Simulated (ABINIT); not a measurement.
System: YSb.

Input file:

```
ndtset 2

pp_dirpath "./"
pseudos "Sb.GGA_PBE-JTH.xml, Y.GGA_PBE-JTH.xml"

acell 3*1.0 Angstrom
rprim
     0.0000000000     3.0950000000     3.0950000000
     3.0950000000     0.0000000000     3.0950000000
     3.0950000000     3.0950000000     0.0000000000
ntypat 2
znucl 51 39
natom 2
typat 1 2
xred
     0.0000000000     0.0000000000     0.0000000000
     0.5000000000     0.5000000000     0.5000000000

ecut 408.170794 eV
pawecutdg 30.0

ixc -106132

occopt 3
tsmear 0.00183747

nspinor 2
nspden 1
pawspnorb 1

nstep 100

iomode 3
prtwf 0
prteig 0
prtebands 0
enunit 1
prtden1 1
prtvha1 1
prtvclmb1 1
prtpot1 1

kptopt1 4
ngkpt1 8 8 8
nshiftk1 1
shiftk1 0.0 0.0 0.0
nband1 34
tolvrs1 1.0e-9

iscf2 -2
getden2 1
nband2 42
nbdbuf2 2
tolwfr2 1.0e-12
kptopt2 -9
ndivsm2 6
prteig2 1
kptbounds2
     0.0000000000     0.0000000000     0.0000000000
     0.5000000000     0.0000000000     0.5000000000
     0.5000000000     0.2500000000     0.7500000000
     0.3750000000     0.3750000000     0.7500000000
     0.0000000000     0.0000000000     0.0000000000
     0.5000000000     0.5000000000     0.5000000000
     0.6250000000     0.2500000000     0.6250000000
     0.5000000000     0.2500000000     0.7500000000
     0.5000000000     0.5000000000     0.5000000000
     0.3750000000     0.3750000000     0.7500000000
```

Launched as:

```sh
abinit run.abi > log 2>&1
```

Below, planes, directions and counts refer to the conventional cell (a = 6.19 Å, b = 6.19 Å, c = 6.19 Å, α = 90.00°, β = 90.00°, γ = 90.00°).

Space group Fm-3m.

All numbers below come from ABINIT Kohn-Sham DFT of a periodic cell, BP86, spin-orbit coupling, JTH PAW PBE v2.0 (ABINIT).

**Predict the valence pseudo-density between the atoms.**

Y–Sb (3.10 Å): ρ at the midpoint is about 0.22 e/Å³.

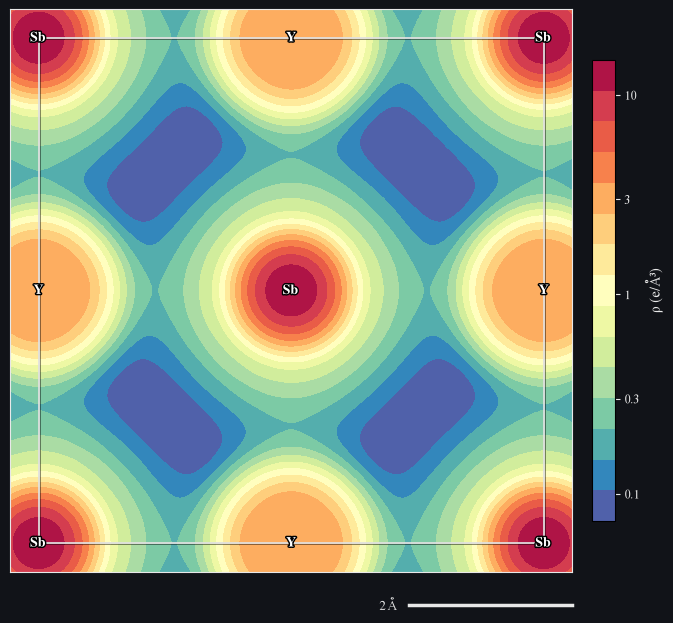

Computed valence pseudo-density on the (010) plane of the conventional cell. 

The density is the valence pseudo-density of a PAW calculation; it isn't the true density close to the nuclei.

Timing: the BP86 band structure with spin-orbit coupling behind this (2 atoms in its input) took 6.4 min of wall time on one thread of Arm Neoverse V1. The host was shared, so the time is rough.
